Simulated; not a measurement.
# H_O in GaBO3 (R-3c): charge-transition levels and formation energies

Aim: at which Fermi levels does H_O in GaBO3 (R-3c) change its charge? The model is a cell of 80 host atoms with 1 O taken out and 1 H put in.

Method: place-levels on PBEsol runs: charge-transition levels and formation energies with image-charge correction and potential alignment at the atomic sites.

**1. Set-up**

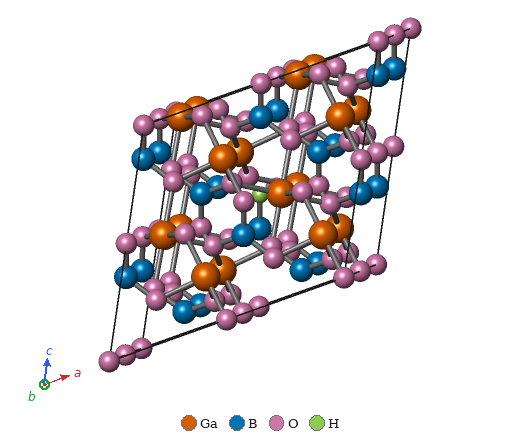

The cell as given, slightly off an axis (gallium orange, boron blue, oxygen pink, hydrogen green). Bonds to atoms that aren't drawn are left out. Some periodic images of atoms are drawn too.

The cell holds 80 atoms: 16 Ga, 16 B, 47 O and 1 H. Cell: a = 10.832 Å, b = 10.832 Å, c = 10.832 Å, α = 50.1°, β = 50.1°, γ = 50.1°. It derives from GaBO3 (space group R-3c). Nearest the centre at fractional (0.625, 0.474, 0.276): H46 at 0.00 Å, B63 at 1.38 Å, Ga72 at 1.99 Å, Ga41 at 1.99 Å, O77 at 2.39 Å, O25 at 2.39 Å, O68 at 2.75 Å, O28 at 2.75 Å.

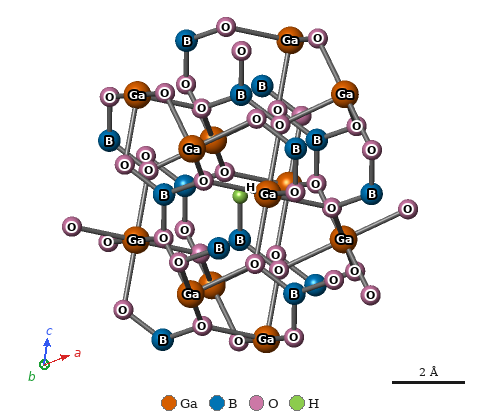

The atoms within 5 Å of the centre.

The host's dielectric constants go in as inputs: (3.90, 3.90, 3.48) for the electrons alone, (10.39, 10.39, 11.08) with the ions, from a response run on this crystal (DFPT, PBEsol) at that run's own cell.

The cell's shortest repeat is 9.2 Å.

**2. Charge states**

A transition level is the Fermi level at which two charge states cost the same, so each charge needs its own total energy, at its own relaxed structure.

Each atom starts 0.05 Å or so off its site in a random direction: a symmetric start keeps its symmetry, and would miss off-centre moves and Jahn–Teller distortions. Forces are taken at the zone centre alone. The cell holds 1 electron more than the neutral one, with a uniform background that keeps it neutral on the whole.

The sampling was tested on the host first: at the k-points planned (1x1x1 Gamma-centred) its energy lies 0.011 eV an atom from the dense-mesh value, under the bound of 0.02 eV set for this test; that bounds the host's error, not the defect's.

One of the inputs; charge, spin and start change from state to state.

qm1.relax_smeared/input.yaml

```yaml
crystal:
  lattice:
    - [4.58490462, 2.64709591, 9.44984534]
    - [-4.58490462, 2.64709591, 9.44984534]
    - [0.0, -5.29419183, 9.44984534]
  atoms:
    - { symbol: Ga, position: [0.25, 0.25, 0.25] }
    - { symbol: Ga, position: [0.0, 0.0, 0.0] }
[... 1 atom line left out ...]
    - { symbol: B, position: [0.375, 0.375, 0.375] }
[... 10 atom lines left out ...]
    - { symbol: O, position: [0.47446154, 0.27553846, 0.625] }
[... 6 atom lines left out ...]
    - { symbol: Ga, position: [0.0, 0.5, 0.0] }
[... 2 atom lines left out ...]
    - { symbol: O, position: [0.47446154, 0.77553846, 0.125] }
[... 1 atom line left out ...]
    - { symbol: O, position: [0.27553846, 0.625, 0.47446154] }
    - { symbol: O, position: [0.375, 0.52553846, 0.22446154] }
[... 12 atom lines left out ...]
    - { symbol: Ga, position: [0.75, 0.25, 0.25] }
[... 2 atom lines left out ...]
    - { symbol: B, position: [0.875, 0.375, 0.375] }
    - { symbol: O, position: [0.97446154, 0.27553846, 0.125] }
    - { symbol: H, position: [0.625, 0.47446154, 0.27553846] }
    - { symbol: O, position: [0.77553846, 0.125, 0.47446154] }
[... 1 atom line left out ...]
    - { symbol: O, position: [0.72446154, 0.375, 0.02553846] }
    - { symbol: O, position: [0.52553846, 0.22446154, 0.375] }
[... 2 atom lines left out ...]
    - { symbol: B, position: [0.625, 0.125, 0.625] }
[... 5 atom lines left out ...]
    - { symbol: O, position: [0.72446154, 0.375, 0.52553846] }
[... 3 atom lines left out ...]
    - { symbol: B, position: [0.625, 0.625, 0.125] }
[... 4 atom lines left out ...]
    - { symbol: O, position: [0.875, 0.52553846, 0.22446154] }
[... 1 atom line left out ...]
    - { symbol: O, position: [0.52553846, 0.72446154, 0.375] }
[... 1 atom line left out ...]
    - { symbol: Ga, position: [0.5, 0.5, 0.5] }
[... 4 atom lines left out ...]
    - { symbol: O, position: [0.77553846, 0.625, 0.97446154] }
[... 2 atom lines left out ...]
    - { symbol: O, position: [0.52553846, 0.72446154, 0.875] }
  host:
    repeats: [2, 2, 2]
    atoms:
      - { symbol: Ga, position: [0.5, 0.5, 0.5] }
      - { symbol: Ga, position: [0.0, 0.0, 0.0] }
      # ... 8 more atoms of the perfect host
total_charge: -1
basis:
  ecutwfc: 420
  xc_grid: 2
hamiltonian:
  xc: pbesol
kpoints:
  mp_grid: { grid: [1, 1, 1] }
scf:
  occupations: { method: fermi_dirac, width: 0.01 }
  max_iter: 60
output:
  forces: true
  charged_corrections:
    epsilon: [3.9, 3.9, 3.48]
    static_epsilon: [10.39, 10.39, 11.08]
    defect_position: [0.625, 0.474462, 0.275538]
relax:
  f_tol: 0.01
  max_steps: 80
  random_displacement: { amplitude: 0.05, seed: 3139 }
checkpoint:
  write: "../qm1.relax_smeared.run"
  compress: false
  write_wavefunctions: true
  write_every: 100000
```

Command:

```console
$ dft run input.yaml --threads 4 --pin off --max-ram 7536MiB --backend cpu --events-out ev --progress --plain --runs-dir out
```

The run of this state that the levels use, under PBEsol:

qm1.point/input.yaml

```yaml
crystal:
  checkpoint: "../qm1.relax_smeared.run"
  host: checkpoint
total_charge: -1
basis:
  ecutwfc: 420
  xc_grid: 2
hamiltonian:
  xc: pbesol
kpoints:
  mp_grid: { grid: [1, 1, 1] }
scf:
  occupations: { method: fermi_dirac, width: 0.01 }
  max_iter: 60
output:
  forces: true
  eigenvalues: true
  charged_corrections:
    epsilon: [3.9, 3.9, 3.48]
    static_epsilon: [10.39, 10.39, 11.08]
    defect_position: [0.625, 0.474462, 0.275538]
  eigenstates: { localisation: true }
  populations: true
  band_densities: [{ bands: [v1, v1] }, { bands: [c1, c1] }]
  write_density: true
  write_potential: true
  volumetric_format: npy
checkpoint:
  read: "../qm1.relax_smeared.run"
  write: "../qm1.point.run"
  compress: false
  write_wavefunctions: false
  write_every: 100000
```

Relaxations under PBEsol at the zone centre alone; times on 4 threads of Arm Neoverse V2, shared host:

```tsv
charge	moment (μB)	occupations	outcome	steps	largest displacement against the far atoms (Å)	time
−1	0	fermi-dirac	converged	24	0.92	2.2 min
+1	0	fermi-dirac	converged	7	0.20	39 s
```

Single points under PBEsol at the zone centre alone; times on 4 threads of Arm Neoverse V2, shared host:

```tsv
charge	moment (μB)	occupations	outcome	time
−1	0	fermi-dirac	converged	5.4 s
+1	0	fermi-dirac	converged	5.8 s
```

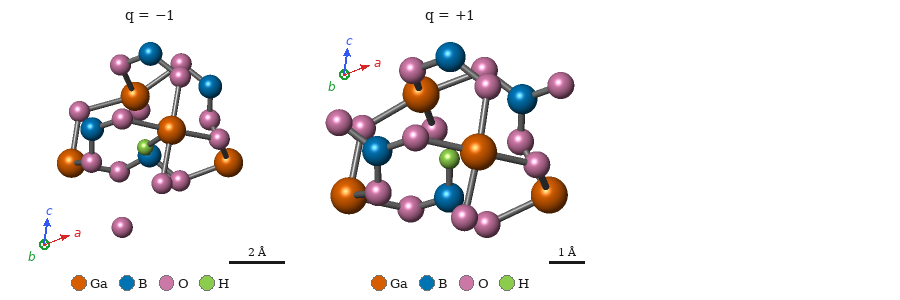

The structures near the centre after relaxation with PBEsol, by charge. Bonds to atoms that aren't drawn are left out.

Distances (Å) from H46 to the nearest atoms after relaxation with PBEsol:

```tsv
charge	moment (μB)	1.	2.	3.	4.	5.	6.
−1	0	B 1.31	Ga 1.73	O 2.16	O 2.17	O 2.18	O 2.36
+1	0	B 1.27	O 2.25	O 2.25	Ga 2.29	Ga 2.29	O 2.63
```

**3. Levels against the band edges, PBEsol**

A charged cell interacts with its images and the background, and its potential has another zero than the host's. place-levels removes the first by a point-charge model, screened by the static dielectric constant since the ions have relaxed around the charge, and the second by comparing potentials at atoms far from the defect.

The host is a run of the defect-free crystal in the same cutoffs, grids and k-points, so that basis and sampling errors cancel in part in the differences. Its band edges come from a run of the primitive cell that searches the zone for them. Chemical potentials are energies per atom of O (O2 molecule) and H (H2 molecule), run with the same functional and cutoff.

levels.point.yaml

```yaml
host:
  run: host.point.run
  levels_from: { run: edges.point.run }
states: [qm1.point.run, qp1.point.run]
geometry_from:
  qm1.point.run: qm1.relax_smeared.run
  qp1.point.run: qp1.relax_smeared.run
  host.point.run: host.relax.run
chemical_potentials:
  O:
    energy: -558.282649
    dataset: "<sha256 of the dataset>"
  H:
    energy: -15.609288
    dataset: "<sha256 of the dataset>"
epsilon: [3.9, 3.9, 3.48]
static_epsilon: [10.39, 10.39, 11.08]
vertical:
  - { from: qm1.point.run, to: qm1.point_neutral.run }
  - { from: qp1.point.run, to: qp1.point_neutral.run }
```

Command:

```console
$ dft place-levels levels.point.yaml -- --threads 4 --pin off --max-ram 7536MiB
```

Numbers of over 12 decimals in the logs are rounded to 6 here.

The program printed:

```text
[... repeated set-up lines and file paths are left out, and long positions are rounded to six places ...]
(+1/-1) 4.034 eV above the valence edge, 0.132 eV under the conduction edge
formation energy of charge +1: +2.014 eV with the Fermi level at the valence edge
formation energy of charge -1: +10.082 eV with the Fermi level at the valence edge
vertical -1 to 0: no energy, since no alignment is typed
  the change from vertical[0].from (qm1.point.run) to vertical[0].to (qm1.point_neutral.run): by its potential at epsilon [3.9, 3.9, 3.48] it stands at 0.593 0.532 0.307, with an rms radius of about 1.9 Å (1.0 1.1 1.2 Å across the planes of the cell's [...]
vertical +1 to 0: no energy, since no alignment is typed
  the change from vertical[1].from (qp1.point.run) to vertical[1].to (qp1.point_neutral.run): by its potential at epsilon [3.9, 3.9, 3.48] it stands at 0.625 0.387 0.363, with an rms radius of about 4.8 Å (2.9 2.7 2.7 Å across the planes of the cell's [...]
  edges by pbesol of host.levels_from (edges.point.run), its mesh sampled to repeats of 32.09 Å (the valence edge -0.017 eV and the conduction edge -0.006 eV from those of the host's own run), gap 4.166 eV; the host is sampled to repeats of 9.17 Å
  the defect's cells are sampled to repeats of 9.17 Å, like sampling
  charge +1: -88769.5727 eV with its correction of +0.069 eV, at epsilon [10.39, 10.39, 11.08], aligned at sites: -0.1509 eV, mean over 35 atomic sites at or beyond 4.58 Å from the host's site at [0.6250, 0.4744, 0.2756] by the defect at [0.6250, 0.4745, [...]
  charge -1: -88746.2826 eV with its correction of +0.582 eV, at epsilon [10.39, 10.39, 11.08], aligned at sites: -0.0767 eV, mean over 35 atomic sites at or beyond 4.58 Å from the host's site at [0.6250, 0.4744, 0.2756] by the defect at [0.6250, 0.4745, [...]
  of states[1] (qp1.point.run): it parts from the run at its places by a charge that spreads by about 2.9 Å along one vector (1.3 Å or more is wide), by its potential at epsilon [3.9, 3.9, 3.48], taken for that of held ions (one typed too small widens it), [...]
  of states[0] (qm1.point.run): its only k-point is the zone centre, where a defect's energies can be off by tenths of an eV or more: see "From the zone centre to a mesh" in the quickstart; [...]
  of vertical[0].from (qm1.point.run): its only k-point is the zone centre, where a defect's energies can be off by tenths of an eV or more: see "From the zone centre to a mesh" in the quickstart; [...]
  of vertical[0].to (qm1.point_neutral.run): its only k-point is the zone centre, where a defect's energies can be off by tenths of an eV or more: see "From the zone centre to a mesh" in the quickstart; [...]
  of vertical[1].from (qp1.point.run): its only k-point is the zone centre, where a defect's energies can be off by tenths of an eV or more: see "From the zone centre to a mesh" in the quickstart; [...]
  of vertical[1].to (qp1.point_neutral.run): its only k-point is the zone centre, where a defect's energies can be off by tenths of an eV or more: see "From the zone centre to a mesh" in the quickstart; [...]
```

It took 0.31 s on 4 threads of Arm Neoverse V2, shared host.

Levels between the charges placed, in eV above the valence top:

```tsv
	gap (eV)	(+1/−1)
PBEsol	4.17	4.03
```

Corrections by state:

```tsv
charge	moment (μB)	image terms and alignment (eV)	band filling (eV)	ε used	over the lowest of its charge, as the program ranks them, band filling apart (eV)
+1	0.0	0.069	-	principal values (10.39, 10.39, 11.08)	0.000
−1	0.0	0.582	-	principal values (10.39, 10.39, 11.08)	0.000
```

The charged structures listed were also run neutral, and place-levels reads from each pair, by the potential or the spins, how wide the charge is by which they differ; that can be the carrier of either run.

```tsv
charge	rms radius (Å)	spread where it is widest against the cell (Å)	wide from (Å)	reading
+1	4.8	2.89	1.32	wide
−1	1.9	1.24	1.32	narrow
```

The neutral runs of these pairs need not share the spin of the lowest neutral state, and very wide values only mean spread over the cell.

From the program's caveats on the states, each cut to its opening words:

- charge +1: it parts from the run at its places by a charge that spreads by about 2.9 Å along one vector (1.3 Å or more is wide), by its potential at epsilon [3.9, 3.9, [...]
- charge +1, −1: its only k-point is the zone centre, where a defect's energies can be off by tenths of an eV or more
- charge +1: the far atoms show a dipole or second moment of the defect's charge, for which the correction takes or leaves out 0.081 eV: further moments aren't read, and [...]
- charge +1: its displacements don't fall off away from the defect: farther atoms stand 0.032 Å off the host's places
- charge −1: its alignment with the host at atomic sites is doubtful: the mean over the far sites moves by +0.0507 eV from their farther parts to their nearer, more than [...]
- charge −1: the far atoms show a dipole or second moment of the defect's charge, for which the correction takes or leaves out 0.308 eV: further moments aren't read, and [...]
- charge −1: its displacements don't fall off away from the defect: farther atoms stand 0.033 Å off the host's places

Chemical potentials of the elements' reference phases, run alike. Formation energies (elemental references), with the Fermi level at the valence top and at the conduction bottom (gap 4.17 eV):

```tsv
charge	at valence top (eV)	at conduction bottom (eV)	correction included (eV)
+1	2.01	6.18	0.07
−1	10.08	5.92	0.58
```

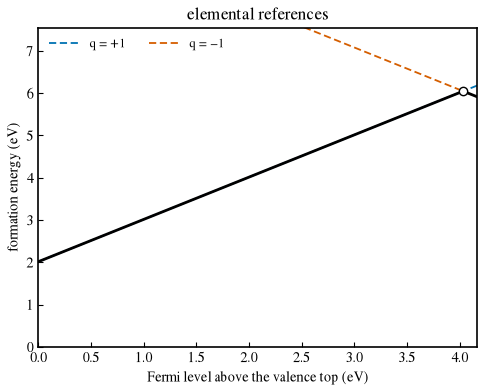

Formation energy against Fermi level; the thick line follows the lowest charge state and circles mark the transition levels.

The charge transition levels (eV, zero at the valence-band top of the host):

```tsv
	conduction bottom	valence top
H_O	4.17	0.00
```

```tsv
	level	energy (eV)
H_O	(+1/−1)	4.03
```

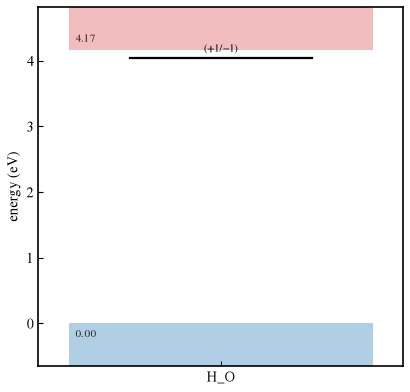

Charge transition levels. Shaded: valence and conduction bands.

**4. Outcome**

* gap of the host: 4.17 eV (PBEsol)
* level (plus 1/minus 1): 4.03 eV above the valence top
* lowest of the charges placed, just above the valence top (0.02 eV): +1
* lowest of the charges placed, just below the conduction bottom (0.02 eV): −1
* lowest formation energy at mid-gap of the charges run, elemental references: 4.10 eV

**Reading.** Of the charges placed (−1 and +1), the lowest changes at 4.03 eV (+1/−1) above the valence top, in a gap of 4.17 eV. (+1/−1) lies nearer to a band edge than the share of the finite-size correction in it (0.26 eV), and that correction holds for a localised charge alone. (+1/−1) lies 0.13 eV from a band edge, less than the doubt on such levels. Charge 0 is missing from the list. Charges above +1 and below −1 were not placed, so these runs say nothing of levels that involve them. States placed: +1 at 0 μB; −1 at 0 μB. Other spin states or structures, where not listed, weren't placed. At charge −1 the atom put in ends up to 0.9 Å from its starting place, so the name tells the start alone and the levels can join different sites. H is taken at its element; compounds, which aren't counted here, bound the chemical potentials and would shift these formation energies. The program doubts the alignment of potentials for at least one state, a sign that the cell is small. What this leaves open: sampling at the zone centre alone can move energies of charged and open-shell states by tenths of an eV or more in cells of this size; PBEsol makes the gap too small and tends to spread out bound carriers; where a gas molecule sets a chemical potential or the host's formation energy, its binding is uncorrected.

[Logs are printed without paths, hosts, clocks, repeated set-up lines and the standing remarks that a program may print on its own settings, such as how far it seeks lower states.]

[Hosts, paths, dates, database ids (printed as entryN), source tags and the programs' standing remarks are cut or masked in the printed files.]

[Where a table of states has a column of steps, it counts the stored structures, which are thinned; the runs took as many ionic steps or more.]

[A defect's name tells the site on which it was built; relaxed atoms can leave that site.]

[For some hosts the program warned that the k-mesh of the response run may be too coarse for force constants and the static dielectric constant; such warnings are not shown here.]
